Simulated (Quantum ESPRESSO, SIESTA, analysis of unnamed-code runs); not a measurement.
**Levels of V_Na in NaI (Fm-3m), rung by rung (SIESTA)**

We place the charge-transition levels of V_Na in NaI (Fm-3m) with atom-centred orbitals, then repeat the energies at other levels of method to see what holds. Model: a cell of 54 host atoms with 1 Na taken out.

Program: SIESTA 5.4.2. Level of theory: SIESTA numerical-orbital DFT, PBEsol, DZP basis, PseudoDojo 0.4.1 potentials converted to PSML; charged supercells in a uniform background, point-charge correction with alignment at far sites. Results are calculated unless marked as measured.

## 1. The structure

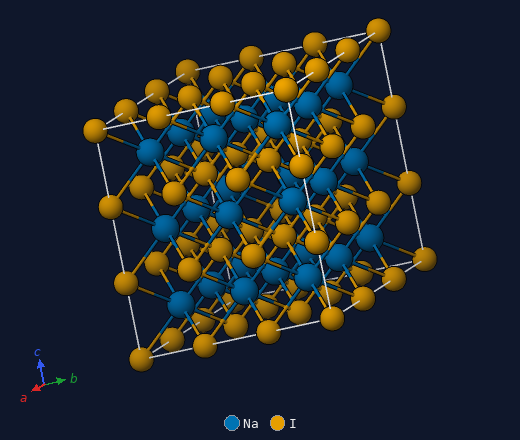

The starting structure, seen slightly off an axis (sodium blue, iodine orange). Bonds to atoms that aren't drawn are left out. Some periodic images of atoms are drawn too.

The cell holds 53 atoms: 26 Na and 27 I. Its edges and angles: a = 13.656 Å, b = 13.656 Å, c = 13.656 Å, α = 60.0°, β = 60.0°, γ = 60.0°. It derives from NaI (space group Fm-3m). Nearest the centre at fractional (0.667, 0.667, 0.333): I28 at 3.22 Å, I34 at 3.22 Å, I46 at 3.22 Å, I32 at 3.22 Å, I44 at 3.22 Å, I50 at 3.22 Å, Na35 at 4.55 Å, Na47 at 4.55 Å.

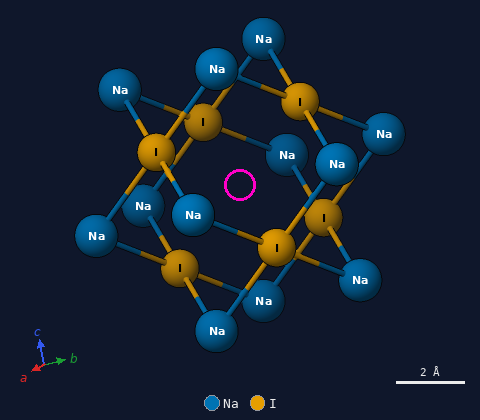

The atoms within 5 Å of the centre. A ring marks the centre wherever it is empty.

As a file:

```xyz
53
Lattice="0.0000 9.6560 9.6560 9.6560 0.0000 9.6560 9.6560 9.6560 0.0000" Properties=species:S:1:pos:R:3 pbc="T T T"
Na    0.0000    0.0000    0.0000
I     3.2187    3.2187    3.2187
Na    3.2187    3.2187    0.0000
I     6.4373    6.4373    3.2187
Na    6.4373    6.4373    0.0000
I     9.6560    9.6560    3.2187
Na    3.2187    0.0000    3.2187
I     6.4373    3.2187    6.4373
Na    6.4373    3.2187    3.2187
I     9.6560    6.4373    6.4373
Na    9.6560    6.4373    3.2187
I    12.8746    9.6560    6.4373
Na    6.4373    0.0000    6.4373
I     9.6560    3.2187    9.6560
Na    9.6560    3.2187    6.4373
I    12.8746    6.4373    9.6560
Na   12.8746    6.4373    6.4373
I    16.0933    9.6560    9.6560
Na    0.0000    3.2187    3.2187
I     3.2187    6.4373    6.4373
Na    3.2187    6.4373    3.2187
I     6.4373    9.6560    6.4373
Na    6.4373    9.6560    3.2187
I     9.6560   12.8746    6.4373
Na    3.2187    3.2187    6.4373
I     6.4373    6.4373    9.6560
Na    6.4373    6.4373    6.4373
I     9.6560    9.6560    9.6560
Na    9.6560    9.6560    6.4373
I    12.8746   12.8746    9.6560
Na    6.4373    3.2187    9.6560
I     9.6560    6.4373   12.8746
Na    9.6560    6.4373    9.6560
I    12.8746    9.6560   12.8746
Na   12.8746    9.6560    9.6560
I    16.0933   12.8746   12.8746
Na    0.0000    6.4373    6.4373
I     3.2187    9.6560    9.6560
Na    3.2187    9.6560    6.4373
I     6.4373   12.8746    9.6560
Na    6.4373   12.8746    6.4373
I     9.6560   16.0933    9.6560
Na    3.2187    6.4373    9.6560
I     6.4373    9.6560   12.8746
Na    6.4373    9.6560    9.6560
I     9.6560   12.8746   12.8746
Na    9.6560   12.8746    9.6560
I    12.8746   16.0933   12.8746
Na    6.4373    6.4373   12.8746
I     9.6560    9.6560   16.0933
I    12.8746   12.8746   16.0933
Na   12.8746   12.8746   12.8746
I    16.0933   16.0933   16.0933
```

The host's dielectric constants go in as inputs: 3.50 for the electrons alone, 7.11 with the ions, from a response run on this crystal (DFPT, PBEsol, Quantum ESPRESSO) at that run's own cell.

The cell's shortest repeat is 13.7 Å.

The primitive cell was relaxed at this level beforehand, to 66.69 Å³.

The defect-free supercell was relaxed beforehand, from displaced atoms: they ended at most 0.01 Å from the sites they started about, so the symmetric structure holds.

## 2. Band edges

Levels are counted from the valence top, which comes from the unit cell, dense mesh; the energy of the host comes from the defect-free supercell at the defects' own k-points, so that the host's part of the sampling error cancels.

host.fdf

```
SystemName                      NaI
SystemLabel                     host
NumberOfSpecies                 2
NumberOfAtoms                   2
%block ChemicalSpeciesLabel
  1   11 Na
  2   53 I
%endblock ChemicalSpeciesLabel
LatticeConstant                 1.0 Ang
%block LatticeVectors
     0.000000000     3.218657000     3.218657000
     3.218657000     0.000000000     3.218657000
     3.218657000     3.218657000     0.000000000
%endblock LatticeVectors
AtomicCoordinatesFormat         Fractional
%block AtomicCoordinatesAndAtomicSpecies
     0.000000000     0.000000000     0.000000000  1
     0.500000000     0.500000000     0.500000000  2
%endblock AtomicCoordinatesAndAtomicSpecies
%block kgrid.MonkhorstPack
   10   0   0  0.00
    0  10   0  0.00
    0   0  10  0.00
%endblock kgrid.MonkhorstPack
XC.Functional                   GGA
XC.Authors                      PBEsol
PAO.BasisSize                   DZP
PAO.EnergyShift                 0.005 Ry
Mesh.Cutoff                     300 Ry
OccupationFunction              FD
ElectronicTemperature           0.01 eV
MaxSCFIterations                150
SCF.MustConverge                true
SCF.Mixer.Method                Pulay
SCF.Mixer.Weight                0.2
SCF.Mixer.History               10
SCF.DM.Tolerance                1.0e-4
SCF.H.Tolerance                 1.0e-3 eV
WriteForces                     true
Charge.Mulliken                 end
```

Run with:

```sh
$ OMP_NUM_THREADS=1 siesta host.fdf > host.out
```

The program printed:

```text
Version         : 5.4.2

                           ***********************
                           *  WELCOME TO SIESTA  *
                           ***********************

[...]
reinit: Reading from file host.fdf

reinit: -----------------------------------------------------------------------
reinit: System Name: NaI
reinit: -----------------------------------------------------------------------
reinit: System Label: host
reinit: -----------------------------------------------------------------------

initatom: Reading input for the pseudopotentials and atomic orbitals ----------
Species number:   1 Atomic number:   11 Label: Na
Species number:   2 Atomic number:   53 Label: I

[... pseudopotential checks and orbital generation ...]

prinput: Basis input

PAO.BasisType split

%block ChemicalSpeciesLabel
    1   11 Na                      # Species index, atomic number, species label
    2   53 I                       # Species index, atomic number, species label
%endblock ChemicalSpeciesLabel

%block PAO.Basis                 # Define Basis set
# WARNING: This information might be incomplete!
[...]
(Free)E + p*V (eV/cell)    -1596.1866
Target enthalpy (eV/cell)    -1596.1525
[...]
siesta: Final energy (eV):
siesta:  Band Struct. =    -365.303449
siesta:       Kinetic =     840.337157
siesta:       Hartree =     577.344791
siesta:         Exch. =    -269.190380
siesta:         Corr. =     -22.602163
siesta:   Exch.-corr. =    -291.792543
siesta:  Ion-electron =   -2033.079906
siesta:       Ion-ion =    -688.961981
siesta:         Total =   -1596.152482
siesta:         Fermi =      -5.134366
[...]
siesta: Stress tensor (static) (eV/Ang**3):
siesta:     0.000512   -0.000175   -0.000175
siesta:    -0.000175    0.000512   -0.000175
siesta:    -0.000175   -0.000175    0.000512
[...]
siesta: Cell volume =         66.688982 Ang**3
[...]
siesta: Pressure (static):
siesta:                Solid            Molecule  Units
siesta:          -0.00000558         -0.00000558  Ry/Bohr**3
siesta:          -0.00051232         -0.00051232  eV/Ang**3
siesta:          -0.82082121         -0.82082121  kBar
[...]
mulliken: Qtot =       16.000

Mulliken Atomic Populations:
Atom #   charge [q] valence [e]  Species
     1    -0.045405    9.045405  Na
     2     0.045405    6.954595  I
 Total    -0.000000

Job completed
```

It took 8.8 s on 1 MPI rank of Arm Neoverse V1, shared host; peak memory 0.19 GiB.

The gap at this level is 3.69 eV.

Test of the sampling: at one point at (¼, ¼, ¼) the host's energy lies 11 meV an atom above its value on the primitive cell's dense mesh, close enough for the relaxations, while formation energies at this sampling may be off by a tenth of an eV or more.

[end of part 1 of 5]

[Logs are printed without paths, hosts, clocks, repeated set-up lines and the standing remarks that a program may print on its own settings, such as how far it seeks lower states.]

[Hosts, paths, dates, database ids (printed as entryN), source tags and the programs' standing remarks are cut or masked in the printed files.]

[For some hosts the program warned that the k-mesh of the response run may be too coarse for force constants and the static dielectric constant; such warnings are not shown here.]

[Charge tables in the logs are Mulliken or Hirshfeld populations, whose sizes and signs can differ; where basis functions stand at a vacancy, SIESTA counts their charge against the missing atom's valence.]

[In relaxation paths of CP2K, step 0 can be the structure after the first move, since the trajectory file begins there, and the last row can be the final structure solved once more.]

[This study's Quantum ESPRESSO runs used version 7.5.]
